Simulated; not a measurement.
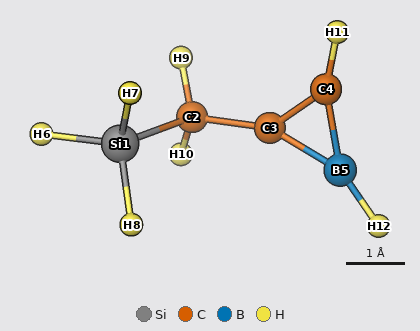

**Figure 1.** The input geometry (ball-and-stick view, seen at a tilt; atoms are numbered from 1 in the order of the input).

Molecular dynamics, with input and output: C3H7BSi

- system: C3H7BSi, SMILES [SiH3]CC1=CB1
- method: RKS revPBE-d3bjatm/def2-SVP

The geometry comes from this level: PBE0-D4/def2-TZVP. Figures and captions count atoms from 1; the log counts them from 0 in places.

**The input**
```yaml
crystal:
  periodic: [false, false, false]
  atoms:
    - {symbol: Si, position_ang: [-1.046379, 0.666829, 1.308160]}
    - {symbol: C, position_ang: [0.228103, 0.971425, -0.054809]}
    - {symbol: C, position_ang: [0.512102, -0.287233, -0.748125]}
    - {symbol: C, position_ang: [1.354171, -1.344511, -0.700178]}
    - {symbol: B, position_ang: [0.305785, -1.379850, -1.716446]}
    - {symbol: H, position_ang: [-1.347459, 1.953900, 1.988783]}
    - {symbol: H, position_ang: [-0.500709, -0.295727, 2.299280]}
    - {symbol: H, position_ang: [-2.294603, 0.114203, 0.724586]}
    - {symbol: H, position_ang: [1.120108, 1.397812, 0.415869]}
    - {symbol: H, position_ang: [-0.203374, 1.713960, -0.732114]}
    - {symbol: H, position_ang: [2.211409, -1.677510, -0.129860]}
    - {symbol: H, position_ang: [-0.262154, -1.888398, -2.621145]}
basis:
  gaussian: {orbitals: def2-SVP}
hamiltonian: {xc: {name: revPBE}, dispersion: d3bjatm}
md: {timestep: 0.5 fs, n_steps: 50, ensemble: nvt_langevin, temperature: 1000, initial_velocities: maxwell_boltzmann, friction: 0.01, seed: 641}
```

Run as:
```bash
dft run in.yaml --threads 4 --pin off --events-out ev --progress --plain --max-ram 10444MiB
```

**The program's output**
```
Functional definition: revPBE
  name "revPBE"
  cite "Zhang & Yang, Phys. Rev. Lett. 80, 890 (1998) doi:10.1103/PhysRevLett.80.890"
  cite "Perdew, Burke & Ernzerhof, Phys. Rev. Lett. 77, 3865 (1996) doi:10.1103/PhysRevLett.77.3865"
  parameter kappa = 1.245
  parameter beta = 0.06672455060314922
  exchange = pbe_x(kappa = kappa, mu = beta*pi^2/3)
  correlation = pbe_c(beta = beta)
1230 factors; their error is unknown
mean field evaluation 1: about -11760.2445 eV, gradient 5.6e1 eV
mean field evaluation 2: about -11747.8896 eV, gradient 8.6e1 eV
mean field evaluation 4: about -11769.1863 eV, gradient 7.0e0 eV
mean field evaluation 8: about -11769.3080 eV, gradient 1.1e-1 eV
mean field evaluation 16: about -11769.2398 eV, gradient 2.7e-4 eV
mean field -11769.23979826 eV, -432.5115851087 hartree, gradient 3.0e-5 eV, S^2 0.000000; 0 other end points of the search recorded, 0 dependent functions left out
the calculation of the forces begins
reference -11769.23984609 eV, -432.5115868665 hartree; 22, 22 occupied and 87, 87 virtual orbitals, 1230 factors
md step     0: t =     0.00 fs  T =   916.7 K  F+E_penalty+E_count = -11769.88384021 eV  E_kin = 1.421860 eV  (29 SCF iters)
these checks for a lower state are left out or cut short: starts, cluster_reference, orbital_swaps, neighbouring_geometries, increment
1230 factors; their error is unknown
mean field -11769.20309007 eV, -432.5102361077 hartree, gradient 1.8e-5 eV, S^2 0.000000; 0 other end points of the search recorded, 0 dependent functions left out
the calculation of the forces begins
reference -11769.20313797 eV, -432.5102378680 hartree; 22, 22 occupied and 87, 87 virtual orbitals, 1230 factors
md step     1: t =     0.50 fs  T =   860.3 K  F+E_penalty+E_count = -11769.84801042 eV  E_kin = 1.334496 eV  (31 SCF iters, 3 dispersion substeps)
[... from here on the SCF iterations and repeated set-up lines of each step are left out, up to the last step ...]
md step     2: t =     1.00 fs  T =   826.1 K  F+E_penalty+E_count = -11769.78001478 eV  E_kin = 1.281427 eV  (31 SCF iters, 3 dispersion substeps)
md step     3: t =     1.50 fs  T =   787.7 K  F+E_penalty+E_count = -11769.69722766 eV  E_kin = 1.221834 eV  (31 SCF iters, 3 dispersion substeps)
md step     4: t =     2.00 fs  T =   759.5 K  F+E_penalty+E_count = -11769.61437147 eV  E_kin = 1.178094 eV  (31 SCF iters, 3 dispersion substeps)
md step     5: t =     2.50 fs  T =   666.1 K  F+E_penalty+E_count = -11769.54409070 eV  E_kin = 1.033140 eV  (31 SCF iters, 3 dispersion substeps)
md step     6: t =     3.00 fs  T =   610.7 K  F+E_penalty+E_count = -11769.48880537 eV  E_kin = 0.947219 eV  (31 SCF iters, 3 dispersion substeps)
md step     7: t =     3.50 fs  T =   582.4 K  F+E_penalty+E_count = -11769.43386629 eV  E_kin = 0.903400 eV  (31 SCF iters, 3 dispersion substeps)
md step     8: t =     4.00 fs  T =   518.7 K  F+E_penalty+E_count = -11769.36894017 eV  E_kin = 0.804580 eV  (31 SCF iters, 3 dispersion substeps)
md step     9: t =     4.50 fs  T =   502.3 K  F+E_penalty+E_count = -11769.29062606 eV  E_kin = 0.779160 eV  (31 SCF iters, 3 dispersion substeps)
md step    10: t =     5.00 fs  T =   437.7 K  F+E_penalty+E_count = -11769.19851490 eV  E_kin = 0.678897 eV  (32 SCF iters, 3 dispersion substeps)
md step    11: t =     5.50 fs  T =   379.0 K  F+E_penalty+E_count = -11769.10518748 eV  E_kin = 0.587926 eV  (32 SCF iters, 3 dispersion substeps)
md step    12: t =     6.00 fs  T =   343.5 K  F+E_penalty+E_count = -11769.02476681 eV  E_kin = 0.532870 eV  (32 SCF iters, 3 dispersion substeps)
md step    13: t =     6.50 fs  T =   316.4 K  F+E_penalty+E_count = -11768.97042568 eV  E_kin = 0.490805 eV  (33 SCF iters, 3 dispersion substeps)
md step    14: t =     7.00 fs  T =   360.2 K  F+E_penalty+E_count = -11768.95056511 eV  E_kin = 0.558668 eV  (33 SCF iters, 3 dispersion substeps)
md step    15: t =     7.50 fs  T =   381.1 K  F+E_penalty+E_count = -11768.96176987 eV  E_kin = 0.591187 eV  (33 SCF iters, 3 dispersion substeps)
md step    16: t =     8.00 fs  T =   378.7 K  F+E_penalty+E_count = -11768.99762003 eV  E_kin = 0.587471 eV  (33 SCF iters, 3 dispersion substeps)
md step    17: t =     8.50 fs  T =   443.4 K  F+E_penalty+E_count = -11769.05194287 eV  E_kin = 0.687793 eV  (33 SCF iters, 3 dispersion substeps)
md step    18: t =     9.00 fs  T =   504.1 K  F+E_penalty+E_count = -11769.11414242 eV  E_kin = 0.781865 eV  (30 SCF iters, 3 dispersion substeps)
md step    19: t =     9.50 fs  T =   576.8 K  F+E_penalty+E_count = -11769.16669415 eV  E_kin = 0.894655 eV  (33 SCF iters, 3 dispersion substeps)
md step    20: t =    10.00 fs  T =   634.5 K  F+E_penalty+E_count = -11769.18749359 eV  E_kin = 0.984213 eV  (33 SCF iters, 3 dispersion substeps)
md step    21: t =    10.50 fs  T =   609.5 K  F+E_penalty+E_count = -11769.16995459 eV  E_kin = 0.945381 eV  (32 SCF iters, 3 dispersion substeps)
md step    22: t =    11.00 fs  T =   614.8 K  F+E_penalty+E_count = -11769.12437503 eV  E_kin = 0.953597 eV  (32 SCF iters, 3 dispersion substeps)
md step    23: t =    11.50 fs  T =   605.1 K  F+E_penalty+E_count = -11769.07364655 eV  E_kin = 0.938623 eV  (31 SCF iters, 3 dispersion substeps)
md step    24: t =    12.00 fs  T =   593.8 K  F+E_penalty+E_count = -11769.04779971 eV  E_kin = 0.921023 eV  (31 SCF iters, 3 dispersion substeps)
md step    25: t =    12.50 fs  T =   599.2 K  F+E_penalty+E_count = -11769.05599603 eV  E_kin = 0.929366 eV  (30 SCF iters, 3 dispersion substeps)
md step    26: t =    13.00 fs  T =   612.3 K  F+E_penalty+E_count = -11769.10105215 eV  E_kin = 0.949812 eV  (31 SCF iters, 3 dispersion substeps)
md step    27: t =    13.50 fs  T =   615.3 K  F+E_penalty+E_count = -11769.18271261 eV  E_kin = 0.954433 eV  (31 SCF iters, 3 dispersion substeps)
md step    28: t =    14.00 fs  T =   704.7 K  F+E_penalty+E_count = -11769.28088928 eV  E_kin = 1.093070 eV  (31 SCF iters, 3 dispersion substeps)
md step    29: t =    14.50 fs  T =   831.3 K  F+E_penalty+E_count = -11769.37325521 eV  E_kin = 1.289406 eV  (31 SCF iters, 3 dispersion substeps)
md step    30: t =    15.00 fs  T =   894.5 K  F+E_penalty+E_count = -11769.43929941 eV  E_kin = 1.387523 eV  (31 SCF iters, 3 dispersion substeps)
md step    31: t =    15.50 fs  T =   912.6 K  F+E_penalty+E_count = -11769.46504673 eV  E_kin = 1.415504 eV  (31 SCF iters, 3 dispersion substeps)
md step    32: t =    16.00 fs  T =   930.9 K  F+E_penalty+E_count = -11769.44653458 eV  E_kin = 1.443990 eV  (31 SCF iters, 3 dispersion substeps)
md step    33: t =    16.50 fs  T =   864.7 K  F+E_penalty+E_count = -11769.39736260 eV  E_kin = 1.341192 eV  (31 SCF iters, 3 dispersion substeps)
md step    34: t =    17.00 fs  T =   867.1 K  F+E_penalty+E_count = -11769.33850414 eV  E_kin = 1.344935 eV  (31 SCF iters, 3 dispersion substeps)
md step    35: t =    17.50 fs  T =   844.5 K  F+E_penalty+E_count = -11769.28232335 eV  E_kin = 1.309918 eV  (31 SCF iters, 3 dispersion substeps)
md step    36: t =    18.00 fs  T =   853.8 K  F+E_penalty+E_count = -11769.23635026 eV  E_kin = 1.324423 eV  (31 SCF iters, 3 dispersion substeps)
md step    37: t =    18.50 fs  T =   816.6 K  F+E_penalty+E_count = -11769.20952432 eV  E_kin = 1.266704 eV  (31 SCF iters, 3 dispersion substeps)
md step    38: t =    19.00 fs  T =   794.8 K  F+E_penalty+E_count = -11769.20412191 eV  E_kin = 1.232804 eV  (30 SCF iters, 3 dispersion substeps)
md step    39: t =    19.50 fs  T =   758.0 K  F+E_penalty+E_count = -11769.21306248 eV  E_kin = 1.175772 eV  (31 SCF iters, 3 dispersion substeps)
md step    40: t =    20.00 fs  T =   788.6 K  F+E_penalty+E_count = -11769.23419027 eV  E_kin = 1.223201 eV  (31 SCF iters, 3 dispersion substeps)
md step    41: t =    20.50 fs  T =   788.3 K  F+E_penalty+E_count = -11769.26036065 eV  E_kin = 1.222718 eV  (31 SCF iters, 3 dispersion substeps)
md step    42: t =    21.00 fs  T =   800.6 K  F+E_penalty+E_count = -11769.28250829 eV  E_kin = 1.241789 eV  (31 SCF iters, 3 dispersion substeps)
md step    43: t =    21.50 fs  T =   798.1 K  F+E_penalty+E_count = -11769.28675926 eV  E_kin = 1.237948 eV  (31 SCF iters, 3 dispersion substeps)
md step    44: t =    22.00 fs  T =   761.7 K  F+E_penalty+E_count = -11769.26861718 eV  E_kin = 1.181504 eV  (31 SCF iters, 3 dispersion substeps)
md step    45: t =    22.50 fs  T =   757.3 K  F+E_penalty+E_count = -11769.24262558 eV  E_kin = 1.174687 eV  (31 SCF iters, 3 dispersion substeps)
md step    46: t =    23.00 fs  T =   756.1 K  F+E_penalty+E_count = -11769.23302722 eV  E_kin = 1.172775 eV  (31 SCF iters, 3 dispersion substeps)
md step    47: t =    23.50 fs  T =   792.4 K  F+E_penalty+E_count = -11769.24812549 eV  E_kin = 1.229100 eV  (31 SCF iters, 3 dispersion substeps)
md step    48: t =    24.00 fs  T =   839.5 K  F+E_penalty+E_count = -11769.27782010 eV  E_kin = 1.302122 eV  (31 SCF iters, 3 dispersion substeps)
md step    49: t =    24.50 fs  T =   856.9 K  F+E_penalty+E_count = -11769.31004479 eV  E_kin = 1.329093 eV  (30 SCF iters, 3 dispersion substeps)
these checks for a lower state are left out or cut short: starts, cluster_reference, orbital_swaps, neighbouring_geometries, increment
1230 factors; their error is unknown
mean field -11768.70722483 eV, -432.4920133964 hartree, gradient 1.7e-5 eV, S^2 0.000000; 0 other end points of the search recorded, 0 dependent functions left out
the calculation of the forces begins
reference -11768.70727419 eV, -432.4920152101 hartree; 22, 22 occupied and 87, 87 virtual orbitals, 1230 factors
1230 factors; their error is unknown
mean field evaluation 416: about -11768.0476 eV, gradient 1.5e1 eV
mean field -11768.70722483 eV, -432.4920133964 hartree, gradient 2.3e-5 eV, S^2 0.000000; 1 other end points of the search recorded, 0 dependent functions left out
the calculation of the forces begins
reference -11768.70727419 eV, -432.4920152101 hartree; 22, 22 occupied and 87, 87 virtual orbitals, 1230 factors
md step    50: t =    25.00 fs  T =   870.5 K  F+E_penalty+E_count = -11769.32744216 eV  E_kin = 1.350235 eV  (29 SCF iters, 3 dispersion substeps)
```

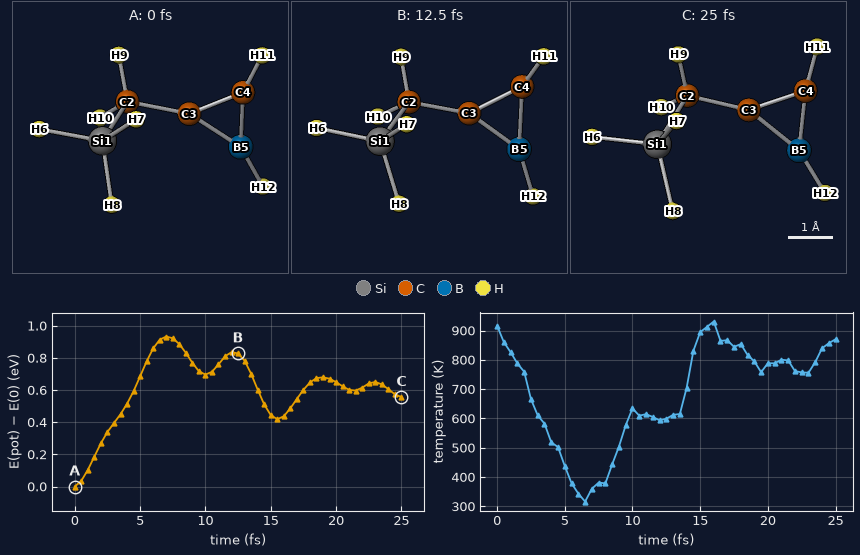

**Figure 2.** Frames of the molecular dynamics (ball-and-stick, seen at a tilt) above the curves, on which the letters mark them. The trajectory kept here has 51 frames over 25 fs. The temperature starts at 917 K, ranges from 316 to 931 K and averages 797 K over the second half. The potential energy ends 0.556 eV above its first value. After an unweighted best fit of the last frame on the first, the root-mean-square displacement is 0.31 Å, and H11 has moved furthest (0.53 Å).

```
Total energy: -11769.32749152 eV, -432.5148077766 hartree
Atom 0 at    -1.050380     0.663762     1.424800 Å, force    -0.523926     0.084227    -1.042142 eV/Å
Atom 1 at     0.394239     0.944280     0.025300 Å, force    -2.248240    -1.453431     0.485280 eV/Å
Atom 2 at     0.583632    -0.295691    -0.737732 Å, force    -1.174177    -0.967646    -1.426629 eV/Å
Atom 3 at     1.424897    -1.336701    -1.033763 Å, force     0.905805     1.121493     0.846031 eV/Å
Atom 4 at     0.153120    -1.395709    -1.730787 Å, force     0.005006     0.795187     1.080841 eV/Å
Atom 5 at    -1.378453     2.067340     1.856682 Å, force    -0.092017    -0.005503     0.079603 eV/Å
Atom 6 at    -0.552734    -0.079793     2.618111 Å, force     0.344980    -0.120748     0.046938 eV/Å
Atom 7 at    -2.368709    -0.079447     1.009552 Å, force     0.883963     0.513354    -0.020256 eV/Å
Atom 8 at     1.154053     1.203595     0.733089 Å, force     1.516411     0.684851     0.329126 eV/Å
Atom 9 at     0.048276     1.731446    -0.660892 Å, force    -0.015711     0.431601     0.196618 eV/Å
Atom 10 at     2.433844    -1.391203    -0.674167 Å, force     1.107435    -0.887887     0.126421 eV/Å
Atom 11 at    -0.532876    -2.083503    -2.381345 Å, force    -0.709530    -0.195499    -0.701830 eV/Å
Dipole moment:     0.132031     0.270969     0.187427 e Å
```

**Trajectory as extended XYZ (Å, eV, eV/Å), 8 of the 51 frames kept, from step=0 to step=50**
```
12
Properties=species:S:1:pos:R:3:forces:R:3 step=0 time_fs=0.0 energy=-11769.88384 temperature=916.7
Si   -1.0464    0.6668    1.3082   -0.1173   0.0154   0.1159
C     0.2281    0.9714   -0.0548   -0.0040  -0.1049  -0.0176
C     0.5121   -0.2872   -0.7481   -0.4181   0.8295   0.1155
C     1.3542   -1.3445   -0.7002    0.6107  -0.5834   0.1711
B     0.3058   -1.3799   -1.7164   -0.3479  -0.2888  -0.5248
H    -1.3475    1.9539    1.9888   -0.0678   0.2864   0.1558
H    -0.5007   -0.2957    2.2993    0.1272  -0.2155   0.2134
H    -2.2946    0.1142    0.7246   -0.2708  -0.1227  -0.1325
H     1.1201    1.3978    0.4159    0.4385   0.2298   0.2589
H    -0.2034    1.7140   -0.7321   -0.2379   0.3871  -0.3188
H     2.2114   -1.6775   -0.1299    0.5355  -0.2147   0.3519
H    -0.2622   -1.8884   -2.6211   -0.2480  -0.2182  -0.3889
12
Properties=species:S:1:pos:R:3:forces:R:3 step=7 time_fs=3.5 energy=-11769.43387 temperature=582.4
Si   -1.0332    0.6694    1.3041   -0.8507  -1.3445   2.5328
C     0.1925    0.9269    0.0063    1.5851   0.6141  -2.0224
C     0.5038   -0.2734   -0.7735    0.4873  -0.4098   1.0666
C     1.4018   -1.3187   -0.7154   -2.0104   0.1728  -1.4286
B     0.2800   -1.3587   -1.7161    0.3054  -0.5461  -0.4719
H    -1.3290    1.9898    1.9992   -0.0240  -0.2854  -0.0970
H    -0.4594   -0.4161    2.4155   -0.6762   1.1932  -1.1915
H    -2.2731    0.0937    0.6349    0.1725   0.1475   0.2774
H     1.1808    1.2820    0.3212    0.1283   0.6118   0.6806
H    -0.2121    1.6567   -0.7205   -0.2035   0.3893   0.1339
H     2.1940   -1.7774   -0.1726    1.1254  -0.2284   0.7527
H    -0.3982   -1.7966   -2.5927   -0.0392  -0.3145  -0.2324
12
Properties=species:S:1:pos:R:3:forces:R:3 step=14 time_fs=7.0 energy=-11768.95056 temperature=360.2
Si   -1.0228    0.6725    1.3158   -1.4702  -1.6522   2.9651
C     0.1801    0.8870    0.0426    3.7279   2.4930  -3.0698
C     0.4965   -0.2658   -0.7894    1.1455  -0.7308   1.6284
C     1.4357   -1.2946   -0.7320   -1.0356  -1.3517  -0.4782
B     0.2457   -1.3442   -1.7166    0.4864  -1.0896  -0.8913
H    -1.2957    2.0107    1.9791   -0.1316  -0.2945  -0.0744
H    -0.4769   -0.4049    2.4152   -0.6048   1.1059  -0.9812
H    -2.2277    0.0381    0.6095    0.1770   0.3476   0.4125
H     1.2668    1.2530    0.3031   -1.8562   0.0664   0.3307
H    -0.2533    1.6560   -0.6902    0.2707  -0.2780   0.8154
H     2.2597   -1.8688   -0.1175   -1.2323   1.4784  -1.0228
H    -0.5216   -1.7598   -2.5834    0.5232  -0.0945   0.3656
12
Properties=species:S:1:pos:R:3:forces:R:3 step=21 time_fs=10.5 energy=-11769.16995 temperature=609.5
Si   -1.0183    0.6700    1.3477   -2.0250  -0.0545   0.0513
C     0.2042    0.8752    0.0502    0.6634   1.1600  -2.0893
C     0.5021   -0.2727   -0.7849    1.1822  -0.7553   0.9771
C     1.4631   -1.2820   -0.7519   -3.2706  -0.4900  -1.8446
B     0.2154   -1.3484   -1.7280    1.0046  -0.6239  -0.0237
H    -1.2599    2.0209    1.9579   -0.2769  -0.0414   0.0217
H    -0.5655   -0.2557    2.3260    0.5261  -1.0177   1.3394
H    -2.2000   -0.0252    0.6397    0.1522   0.5592   0.4294
H     1.1595    1.2438    0.3629    1.0179   0.7933   0.9241
H    -0.2444    1.6751   -0.5758   -0.0427   0.1543  -0.1348
H     2.2124   -1.8137   -0.1519    0.3930   0.4218   0.0100
H    -0.6201   -1.7509   -2.5425    0.6758  -0.1059   0.3395
12
Properties=species:S:1:pos:R:3:forces:R:3 step=29 time_fs=14.5 energy=-11769.37326 temperature=831.3
Si   -1.0250    0.6706    1.3805   -0.4103   0.2832  -1.1287
C     0.2533    0.8792    0.0295    0.6048   1.2796   1.2101
C     0.5209   -0.2930   -0.7651    0.3630   0.4660  -0.0692
C     1.4612   -1.2769   -0.8122   -2.7398  -1.0788  -1.7249
B     0.1869   -1.3626   -1.7392    1.8127   0.1530   1.3083
H    -1.2463    2.0299    1.8972   -0.3737   0.4873   0.2572
H    -0.6015   -0.1892    2.4085    0.7266  -1.1889   1.6133
H    -2.1504   -0.0133    0.7256   -0.8003   0.0178  -0.1131
H     1.1186    1.3306    0.5874    0.0848  -0.3710  -0.3764
H    -0.2117    1.7312   -0.4694   -0.2150   0.3221  -0.8654
H     2.2414   -1.7153   -0.2128    0.9473  -0.0494   0.2497
H    -0.6385   -1.8082   -2.4703    0.0000  -0.3209  -0.3608
12
Properties=species:S:1:pos:R:3:forces:R:3 step=36 time_fs=18.0 energy=-11769.23635 temperature=853.8
Si   -1.0356    0.6691    1.3952    1.2313  -0.8744   1.2246
C     0.3046    0.8957    0.0146   -0.0557   2.2955   2.2923
C     0.5380   -0.3165   -0.7491   -0.8469   2.0790  -0.3201
C     1.4402   -1.2856   -0.8920    1.7306  -2.5802   0.6930
B     0.1754   -1.3734   -1.7402    0.8028  -0.2697   0.7441
H    -1.2700    2.0684    1.8747   -0.2449   0.0166   0.1414
H    -0.5641   -0.2679    2.6564   -0.3154   1.0112  -1.3090
H    -2.1847   -0.0159    0.8210   -0.8884  -0.1942  -0.2771
H     1.1390    1.3622    0.7373   -0.7839  -1.0385  -1.6748
H    -0.1683    1.8077   -0.5036    0.5528  -1.1194   0.0153
H     2.3814   -1.6242   -0.2659   -1.4095   0.5692  -1.4131
H    -0.6322   -1.9370   -2.4401    0.2271   0.1048  -0.1166
12
Properties=species:S:1:pos:R:3:forces:R:3 step=43 time_fs=21.5 energy=-11769.28676 temperature=798.1
Si   -1.0442    0.6668    1.4096    0.3491  -0.7244   0.9041
C     0.3547    0.9235    0.0112   -1.5668  -0.9474   1.6662
C     0.5650   -0.3102   -0.7415   -1.4850   0.9664  -1.1041
C     1.4267   -1.3113   -0.9674    1.9982  -0.8776   0.9123
B     0.1628   -1.3857   -1.7419   -0.1276  -0.2108   0.4883
H    -1.3103    2.1122    1.8656   -0.1020  -0.5659  -0.0450
H    -0.5486   -0.2303    2.7401   -0.3466   1.0971  -1.6295
H    -2.2817   -0.0782    0.9041    0.2866   0.3997   0.0614
H     1.0893    1.2600    0.7401    1.2632   0.2503  -0.1064
H    -0.0587    1.7614   -0.5426   -0.1767   0.4695  -0.5591
H     2.4109   -1.4762   -0.4444   -0.4605  -0.4044  -0.7176
H    -0.6042   -2.0599   -2.4286    0.3681   0.5474   0.1294
12
Properties=species:S:1:pos:R:3:forces:R:3 step=50 time_fs=25.0 energy=-11769.32744 temperature=870.5
Si   -1.0504    0.6638    1.4248   -0.5239   0.0842  -1.0421
C     0.3942    0.9443    0.0253   -2.2482  -1.4534   0.4853
C     0.5836   -0.2957   -0.7377   -1.1742  -0.9676  -1.4266
C     1.4249   -1.3367   -1.0338    0.9058   1.1215   0.8460
B     0.1531   -1.3957   -1.7308    0.0050   0.7952   1.0808
H    -1.3785    2.0673    1.8567   -0.0920  -0.0055   0.0796
H    -0.5527   -0.0798    2.6181    0.3450  -0.1207   0.0469
H    -2.3687   -0.0794    1.0096    0.8840   0.5134  -0.0203
H     1.1541    1.2036    0.7331    1.5164   0.6849   0.3291
H     0.0483    1.7314   -0.6609   -0.0157   0.4316   0.1966
H     2.4338   -1.3912   -0.6742    1.1074  -0.8879   0.1264
H    -0.5329   -2.0835   -2.3813   -0.7095  -0.1955  -0.7018
```

**Key numbers**

```csv
quantity,value
outcome,finished
mean temperature over the second half,797 K
trajectory,"50 steps, 25 fs"
ensemble,nvt_langevin
temperature in the input,1000 K
time step,0.5 fs
potential energy (last step),−11769.3275 eV
mean-field energy (last step),−11768.7073 eV
dispersion energy (last step),−0.6202 eV
SCF solution under orbital rotations (last step),stable
largest force (length of the vector) (last step),2.721 eV/Å
dipole moment (last step),1.70 D
hardware,"4 threads of Arm Neoverse V2, 23 GiB of memory available, shared host"
wall time,53 s (CPU time 3.3 min)
peak memory,0.53 GiB
```

So short a trajectory is not equilibrated. The logged temperature at the start can lie below the typed one, since it is counted over all degrees of freedom.
